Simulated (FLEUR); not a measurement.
# Magnetic state of GdIn from several starts, part 2 of 3

Aim: find out whether GdIn carries moments, and which collinear order costs least.

FLEUR MaX-R8.1; PBE with U = 6 eV on Gd f; all-electron FLAPW, Dirac cores, scalar-relativistic bands.

So far, largest spin moment in the muffin-tin sphere (μB): step 2 (run 1 (ferro +)) 7.19.

## 3. Run 2 (antiferro q=(1/2,1/2,0) +-)

An opposed order shows whether neighbours prefer unlike signs.

This order needs a doubled cell of 4 atoms. The mesh is halved along the doubled vector, so that both cells sample the same points. The k list default-1 (kpts.xml, not shown) is a Γ-centred 3×6×6 mesh.

Contents of inp.xml:

```
<?xml version="1.0" encoding="UTF-8" standalone="no"?>
<fleurInput fleurInputVersion="0.39">
   <comment>
      GdIn
   </comment>
   <calculationSetup>
      <cutoffs Kmax="3.6" Gmax="10.8" GmaxXC="10.8" numbands="0"/>
      <scfLoop itmax="130" minDistance="0.0001" maxIterBroyd="15" imix="Anderson" alpha="0.05" precondParam="0.0" spinf="2.0" sdNocoIR="T"/>
      <coreElectrons ctail="T" frcor="F" kcrel="0" coretail_lmax="0"/>
      <xcFunctional name="pbe" relativisticCorrections="F"/>
      <magnetism jspins="2"/>
      <soc l_soc="F" theta="0.0" phi="0.0" spav="F"/>
      <expertModes spex="0" secvar="F"/>
      <geometryOptimization l_f="F" forcealpha="1.0" forcemix="BFGS" epsdisp="0.00001" epsforce="0.00001"/>
      <ldaU l_linMix="F" mixParam="0.05" spinf="1.0"/>
   </calculationSetup>
   <cell>
      <bzIntegration valenceElectrons="62.0" mode="hist" fermiSmearingEnergy="0.00183747">
         <kPointListSelection listName="default-1"/>
         <xi:include xmlns:xi="http://www.w3.org/2001/XInclude" href="kpts.xml"> </xi:include>
      </bzIntegration>
      <xi:include xmlns:xi="http://www.w3.org/2001/XInclude" href="sym.xml"> </xi:include>
      <bulkLattice scale="1.0">
         <bravaisMatrix>
            <row-1>   14.4753021144359995     0.0000000000000000     0.0000000000000000</row-1>
            <row-2>    7.2376510572179997     7.2376510572179997     0.0000000000000000</row-2>
            <row-3>    0.0000000000000000     0.0000000000000000     6.8786030935440001</row-3>
         </bravaisMatrix>
      </bulkLattice>
   </cell>
   <atomSpecies>
      <species name="Gadolinium7.000" element="Gd" atomicNumber="64">
         <mtSphere radius="2.8" gridPoints="925" logIncrement="0.014"/>
         <atomicCutoffs lmax="10" lnonsphr="8"/>
         <electronConfig flipSpins="F">
            <coreConfig>(1s1/2) (2s1/2) (2p1/2) (2p3/2) (3s1/2) (3p1/2) (3p3/2) (4s1/2) (3d3/2) (3d5/2) (4p1/2) (4p3/2) (4d3/2) (4d5/2)</coreConfig>
            <valenceConfig>(5s1/2) (5p1/2) (5p3/2) (6s1/2) (4f5/2) (4f7/2) (5d3/2) (5d5/2)</valenceConfig>
            <stateOccupation state="(4f5/2)" spinUp="2.5" spinDown="0.5"/>
            <stateOccupation state="(4f7/2)" spinUp="4.0" spinDown="0.0"/>
            <stateOccupation state="(5d3/2)" spinUp="0.4" spinDown="0.0"/>
            <stateOccupation state="(5d5/2)" spinUp="0.6" spinDown="0.0"/>
         </electronConfig>
         <energyParameters s="6" p="6" d="5" f="4"/>
         <ldaU l="3" U="6.0" J="0.0" l_amf="F"/>
         <lo type="SCLO" l="0" n="5" eDeriv="0"/>
         <lo type="SCLO" l="1" n="5" eDeriv="0"/>
      </species>
      <species name="Gadolinium-7.000" element="Gd" atomicNumber="64">
         <mtSphere radius="2.8" gridPoints="925" logIncrement="0.014"/>
         <atomicCutoffs lmax="10" lnonsphr="8"/>
         <electronConfig flipSpins="F">
            <coreConfig>(1s1/2) (2s1/2) (2p1/2) (2p3/2) (3s1/2) (3p1/2) (3p3/2) (4s1/2) (3d3/2) (3d5/2) (4p1/2) (4p3/2) (4d3/2) (4d5/2)</coreConfig>
            <valenceConfig>(5s1/2) (5p1/2) (5p3/2) (6s1/2) (4f5/2) (4f7/2) (5d3/2) (5d5/2)</valenceConfig>
            <stateOccupation state="(4f5/2)" spinUp="0.5" spinDown="2.5"/>
            <stateOccupation state="(4f7/2)" spinUp="0.0" spinDown="4.0"/>
            <stateOccupation state="(5d3/2)" spinUp="0.0" spinDown="0.4"/>
            <stateOccupation state="(5d5/2)" spinUp="0.0" spinDown="0.6"/>
         </electronConfig>
         <energyParameters s="6" p="6" d="5" f="4"/>
         <ldaU l="3" U="6.0" J="0.0" l_amf="F"/>
         <lo type="SCLO" l="0" n="5" eDeriv="0"/>
         <lo type="SCLO" l="1" n="5" eDeriv="0"/>
      </species>
      <species name="Indium (In)" element="In" atomicNumber="49">
         <mtSphere radius="2.8" gridPoints="925" logIncrement="0.014"/>
         <atomicCutoffs lmax="10" lnonsphr="8"/>
         <electronConfig flipSpins="F">
            <coreConfig>(1s1/2) (2s1/2) (2p1/2) (2p3/2) (3s1/2) (3p1/2) (3p3/2) (4s1/2) (3d3/2) (3d5/2) (4p1/2) (4p3/2)</coreConfig>
            <valenceConfig>(5s1/2) (4d3/2) (4d5/2) (5p1/2) (5p3/2)</valenceConfig>
            <stateOccupation state="(5p1/2)" spinUp="0.166667" spinDown="0.166667"/>
            <stateOccupation state="(5p3/2)" spinUp="0.333333" spinDown="0.333333"/>
         </electronConfig>
         <energyParameters s="5" p="5" d="5" f="4"/>
         <lo type="SCLO" l="2" n="4" eDeriv="0"/>
      </species>
   </atomSpecies>
   <atomGroups>
      <atomGroup species="Gadolinium7.000">
         <relPos label="                   1">.0000000000 .0000000000 .0000000000</relPos>
         <force calculate="T" relaxXYZ="TTT"/>
      </atomGroup>
      <atomGroup species="Gadolinium-7.000">
         <relPos label="                   2">1.000/2.000 .0000000000 .0000000000</relPos>
         <force calculate="T" relaxXYZ="TTT"/>
      </atomGroup>
      <atomGroup species="Indium (In)">
         <relPos label="                   3">.0000000000 1.000/2.000 1.000/2.000</relPos>
         <relPos label="                   4">1.000/2.000 1.000/2.000 1.000/2.000</relPos>
         <force calculate="T" relaxXYZ="TTT"/>
      </atomGroup>
   </atomGroups>
   <output dos="F" band="F" slice="F">
      <bandDOS minEnergy="-.5*Htr" maxEnergy="0.5*Htr" sigma="0.015" storeEVData="T"/>
      <plotting iplot="0" polar="F">
         <plot TwoD="T" vec1="  1.0  0.0  0.0" vec2="  0.0  1.0  0.0" vec3="  0.0  0.0  1.0" zero="  0.0  0.0  0.0" file="plot"/>
      </plotting>
      <moessbauerParams electricFieldGradient="F" isomerShift="F" coreHyperfine="F" valenceHyperfine="F"/>
   </output>
</fleurInput>
```

Contents of crystal.txt:

```
GdIn
&input film=F cartesian=F /
7.66000000000  0.00000000000  0.00000000000
3.83000000000  3.83000000000  0.00000000000
0.00000000000  0.00000000000  3.64000000000
1.8897261246
1.0 1.0 1.0

4
64 0.00000000000  0.00000000000  0.00000000000 : 7.000
64 0.50000000000  0.00000000000  0.00000000000 : -7.000
49 0.00000000000  0.50000000000  0.50000000000
49 0.50000000000  0.50000000000  0.50000000000

&kpt div1=3 div2=6 div3=6 gamma=T /
```

On the command line:

```sh
$ OMP_NUM_THREADS=1 inpgen -f crystal.txt > inpgen.log  # inp.xml is then edited as shown
$ OMP_NUM_THREADS=1 mpirun -n 2 fleur_MPI > fleur.log
```

The program printed:

```text
[banner, memory and clock lines left out]
Welcome to FLEUR        (www.flapw.de)
      MaX-Release 8.1          (www.max-centre.eu)

 ========== k-point set info ==========
 Selected k-point list: default-1
 k-point list type: mesh
 3 x 6 x 6
 Number of k points: 32

 ------------Calculation Setup---------------------------
 Number of PE/node        :            2
 Number of OMP-threads    :            1
 k-points in parallel     :            2
 pe's per k-point         :            1
 No of k-point loops      :           16
 Eigenvalue solver        :       lapack
 Number of basis functions:          624
 Approximate size of matrices (H+S) per k-point:         0.006 GB
 Iteration:     1   Distance:      21.72677188 me/bohr^3
 Iteration:     2   Distance:      20.75376640 me/bohr^3
 Iteration:     3   Distance:       4.28132661 me/bohr^3
 Iteration:     4   Distance:       0.67674648 me/bohr^3
 Iteration:     5   Distance:       0.50794551 me/bohr^3
 Iteration:     6   Distance:       0.18676733 me/bohr^3
 Iteration:     7   Distance:       0.10308789 me/bohr^3
 Iteration:     8   Distance:       0.06082708 me/bohr^3
 Iteration:     9   Distance:       0.02447219 me/bohr^3
 Iteration:    10   Distance:       0.02131841 me/bohr^3
 Iteration:    11   Distance:       0.01215433 me/bohr^3
 Iteration:    12   Distance:       0.00632236 me/bohr^3
 Iteration:    13   Distance:       0.00306034 me/bohr^3
 Iteration:    14   Distance:       0.00328994 me/bohr^3
 Iteration:    15   Distance:       0.00096904 me/bohr^3
 Iteration:    16   Distance:       0.00093996 me/bohr^3
 Iteration:    17   Distance:       0.00079219 me/bohr^3
 Iteration:    18   Distance:       0.00033024 me/bohr^3
 Iteration:    19   Distance:       0.00019435 me/bohr^3
 Iteration:    20   Distance:       0.00006333 me/bohr^3

 ********************************************************************
 Run finished successfully
 Stop message:
   all done
 ********************************************************************

--- out.xml (last complete iteration) ---
<iteration numberForCurrentRun="   20" overallNumber="   20">
         [... left out ...]
         <bandgap value="0.0000091995" units="eV"/>
         <sumValenceSingleParticleEnergies value="-12.8276446922" units="Htr"/>
         <FermiEnergy value="0.3123235661" units="Htr"/>
         <valenceDensity>
            <mtCharges spin="1">
               <mtCharge atomType="1" total="11.6317017" s="1.0878871" p="2.9894046" d="0.5847904" f="6.9686354"/>
               <mtCharge atomType="2" total="4.3764489" s="1.0728475" p="2.9603643" d="0.3251310" f="0.0171273"/>
               <mtCharge atomType="3" total="5.9535210" s="0.5278133" p="0.4611934" d="4.9577693" f="0.0052966"/>
            </mtCharges>
            <mtCharges spin="2">
               <mtCharge atomType="1" total="4.3764496" s="1.0728475" p="2.9603643" d="0.3251317" f="0.0171273"/>
               <mtCharge atomType="2" total="11.6317038" s="1.0878873" p="2.9894045" d="0.5847925" f="6.9686353"/>
               <mtCharge atomType="3" total="5.9535203" s="0.5278131" p="0.4611928" d="4.9577694" f="0.0052967"/>
            </mtCharges>
            <spinDependentCharge spin="1" total="30.9999982" interstitial="3.0848055" mtSpheres="27.9151927"/>
            <spinDependentCharge spin="2" total="31.0000018" interstitial="3.0848078" mtSpheres="27.9151940"/>
            <totalCharge value="62.0000000000"/>
         </valenceDensity>
         [... left out ...]
         <magneticMomentsInMTSpheres units="muBohr">
            <globalMagMoment atomType="1" vec="0.00000   0.00000   7.25525"/>
            <localMagMoment atomType="1" vec="0.00000   0.00000   7.25525"/>
            <globalMagMoment atomType="2" vec="0.00000   0.00000  -7.25526"/>
            <localMagMoment atomType="2" vec="0.00000   0.00000  -7.25526"/>
            <globalMagMoment atomType="3" vec="0.00000   0.00000   0.00000"/>
            <localMagMoment atomType="3" vec="0.00000   0.00000   0.00000"/>
         </magneticMomentsInMTSpheres>
         [... left out ...]
         <totalEnergy value="   -34327.7868234363" units="Htr">
            <sumOfEigenvalues value="   -20964.7438081823">
               <coreElectrons value="-20951.9161634901"/>
               <valenceElectrons value="-12.8276446922"/>
            </sumOfEigenvalues>
            <densityCoulombPotentialIntegral value="-56859.3957315496"/>
            <densityEffectivePotentialIntegral value="-57931.8208364064"/>
            <chargeDenXCDenIntegral value="-821.0011642103"/>
            <FockExchangeEnergyValence value="0.0000000000"/>
            <FockExchangeEnergyCore value="0.0000000000"/>
         [... left out ...]
            <dftUCorrection value="-1.5296831235"/>
            <tkbTimesEntropy value="0.0003543222"/>
            <freeEnergy value="-34327.7871777585"/>
            <extrapolationTo0K value="-34327.7870005974"/>
         </totalEnergy>
         [... left out ...]
         <ldaUDensityMatrixConvergence>
            <distance spin="1" distance="0.000001"/>
            <distance spin="2" distance="0.000001"/>
         </ldaUDensityMatrixConvergence>
         <densityConvergence units="me/bohr^3">
            <chargeDensity spin="1" distance="0.0000423877"/>
            <chargeDensity spin="2" distance="0.0000424864"/>
            <overallChargeDensity distance="0.0000565030"/>
            <spinDensity distance="0.0000633328"/>
         </densityConvergence>
      </iteration>
```

The job ended after 2.5 min (2 MPI ranks of Arm Neoverse V1, shared host; peak memory 0.27 GiB).

Spin moment in the muffin-tin sphere by atom:

```
atom  spin moment in the muffin-tin sphere (μB)
 Gd1                                       7.26
 Gd2                                      -7.26
 In3                                       0.00
 In4                                       0.00
```

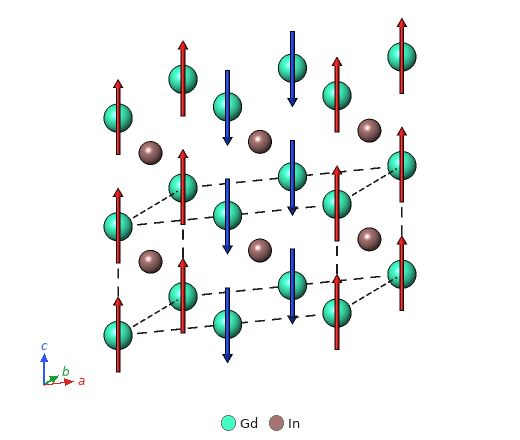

Spin moment in the muffin-tin sphere as arrows, the longest 7.26 μB. Up and down stand for the sign. Arrows give size and sign along the axis of quantisation, drawn up and down the page. The two directions have two colours. 1×1×2 cells are drawn. Some periodic images of atoms are drawn too.

This step gave:

```yaml
free_energy: -934106.6759 eV
program_s_band_gap_on_this_mesh_in_a_metal_only_a_level_spacing: 9.20e-6 eV
magnetization: 0 μB
final_state: antiferromagnetic
```

It lies 20.1 meV a seeded atom under the first start, and its largest moment is 7.26 μB against 7.19 μB.

## 4. Start 3: antiferro q=(1/2,1/2,1/2) +-

Another pattern of signs weighs the neighbour shells otherwise.

The cell is doubled to 4 atoms to hold this order. The mesh is halved along the doubled vector, so that both cells sample the same points.

inp.xml, as its differences from that of step 3:

```diff
@@ -26,3 +26,3 @@
             <row-2>    7.2376510572179997     7.2376510572179997     0.0000000000000000</row-2>
-            <row-3>    0.0000000000000000     0.0000000000000000     6.8786030935440001</row-3>
+            <row-3>    7.2376510572179997     0.0000000000000000     6.8786030935440001</row-3>
          </bravaisMatrix>
@@ -86,4 +86,4 @@
       <atomGroup species="Indium (In)">
-         <relPos label="                   3">.0000000000 1.000/2.000 1.000/2.000</relPos>
-         <relPos label="                   4">1.000/2.000 1.000/2.000 1.000/2.000</relPos>
+         <relPos label="                   3">-1.000/4.000 1.000/2.000 1.000/2.000</relPos>
+         <relPos label="                   4">1.000/4.000 1.000/2.000 1.000/2.000</relPos>
          <force calculate="T" relaxXYZ="TTT"/>
```

Contents of crystal.txt:

```
GdIn
&input film=F cartesian=F /
7.66000000000  0.00000000000  0.00000000000
3.83000000000  3.83000000000  0.00000000000
3.83000000000  0.00000000000  3.64000000000
1.8897261246
1.0 1.0 1.0

4
64 0.00000000000  0.00000000000  0.00000000000 : 7.000
64 0.50000000000  0.00000000000  0.00000000000 : -7.000
49 0.75000000000  0.50000000000  0.50000000000
49 0.25000000000  0.50000000000  0.50000000000

&kpt div1=3 div2=6 div3=6 gamma=T /
```

The program printed:

```text
[banner, memory and clock lines left out]
Welcome to FLEUR        (www.flapw.de)
      MaX-Release 8.1          (www.max-centre.eu)

 ========== k-point set info ==========
 Selected k-point list: default-1
 k-point list type: mesh
 3 x 6 x 6
 Number of k points: 32

 [... set-up left out ...]
 Iteration:     1   Distance:      21.63948813 me/bohr^3
 Iteration:     2   Distance:      20.67262810 me/bohr^3
 Iteration:     3   Distance:       4.27756114 me/bohr^3
 Iteration:     4   Distance:       0.69087911 me/bohr^3
 Iteration:     5   Distance:       0.52296808 me/bohr^3
[...]
[... left out ...]
            <freeEnergy value="-34327.7854635160"/>
            <extrapolationTo0K value="-34327.7852138996"/>
         </totalEnergy>
         [... left out ...]
         <ldaUDensityMatrixConvergence>
            <distance spin="1" distance="0.000001"/>
            <distance spin="2" distance="0.000001"/>
         </ldaUDensityMatrixConvergence>
         <densityConvergence units="me/bohr^3">
            <chargeDensity spin="1" distance="0.0000476230"/>
            <chargeDensity spin="2" distance="0.0000441982"/>
            <overallChargeDensity distance="0.0000512194"/>
            <spinDensity distance="0.0000762852"/>
         </densityConvergence>
      </iteration>
```

Run time: 2 min. Hardware: 2 MPI ranks; peak memory 0.25 GiB.

Spin moment in the muffin-tin sphere by atom:

```
atom  spin moment in the muffin-tin sphere (μB)
 Gd1                                       7.17
 Gd2                                      -7.17
 In3                                       0.00
 In4                                       0.00
```

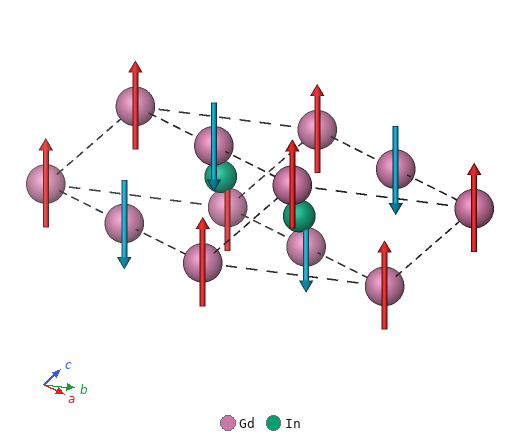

Spin moment in the muffin-tin sphere as arrows, the longest 7.17 μB. Up and down stand for the sign. Arrows give size and sign along the axis of quantisation, drawn up and down the page. The two directions have two colours. Some periodic images of atoms are drawn too.

Read from the output:

```
free energy                                                       : -934106.6292 eV
program's band gap on this mesh (in a metal only a level spacing) : 5.50e-7 eV
magnetization                                                     : 0 μB
final state                                                       : antiferromagnetic
```

It lies 3.22 meV a seeded atom over the first start, and its largest moment is 7.17 μB against 7.19 μB.

## 5. The states side by side

Free energies are divided by the number of seeded atoms, so that cells of unlike size compare. Wavevectors q in the names are fractions of the primitive cell's reciprocal vectors.

Orders:

```
                       start        final state  typed order kept  energy over the lowest (meV a seeded atom)  largest sphere moment (μB)  net moment (μB a primitive cell)  mesh matched  CPU time (s)
                     ferro +      ferromagnetic               yes                                        20.1                        7.19                             7.272           yes         70.25
  antiferro q=(1/2,1/2,0) +-  antiferromagnetic               yes                                           0                       7.255                                 0           yes         301.9
antiferro q=(1/2,1/2,1/2) +-  antiferromagnetic               yes                                       23.32                        7.17                                 0           yes         243.8
```

[end of part 2 of 3]

[Logs and program files are shortened in this print: banners, set-up blocks, solver, clock and traceback lines can be left out without a mark of their own.]

[Logs are printed without paths, hosts, clocks, repeated set-up lines and the standing remarks that a program may print on its own settings, such as how far it seeks lower states.]

[Hosts, paths, dates, database ids (printed as entryN), source tags and the programs' standing remarks are cut or masked in the printed files.]

[Where a cell is said to come from a database of computed structures, the database is the Materials Project.]
